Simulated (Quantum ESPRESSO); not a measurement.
# The crystal structure of ErFe₂

ErFe₂, cubic, space group Fd3̄m (No. 227); a = 7.161 Å. The picture shows the structure after relaxing cell and atoms with PBE with D3(BJ) dispersion in Quantum ESPRESSO.

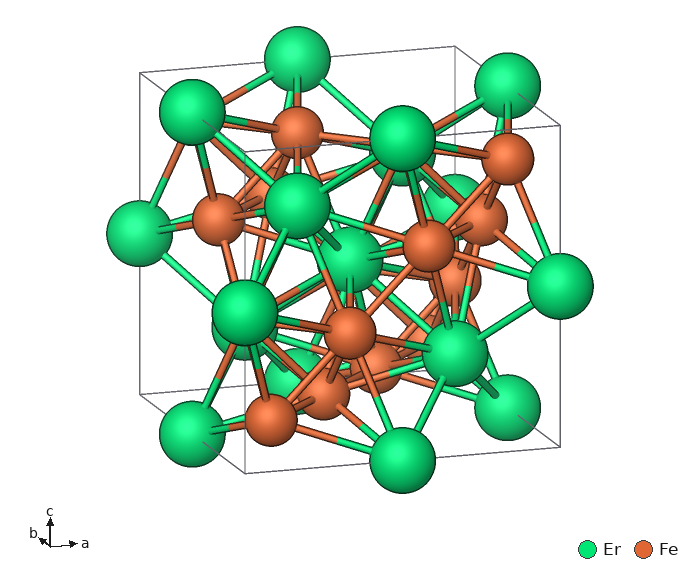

Thin lines mark the conventional cell.

Around each Er lie four Er, at the corners of a regular tetrahedron, 3.10 Å away. Around each Fe lie six Er and six Fe, at the corners of a distorted icosahedron, six at 2.53 Å and six at 2.97 Å.

With 8 formula units in a cell of 367.2 Å³ the density is 10.09 g/cm³.

The run (Quantum ESPRESSO's pw.x, cell relaxation, PBE+D3(BJ), spin-polarised, ErFe2, 6 atoms, k-mesh 6×6×6, cutoff 1224.5 eV) took 9 min on 4 MPI ranks of Arm Neoverse V1, shared host.

[This study's Quantum ESPRESSO runs used version 7.5.]
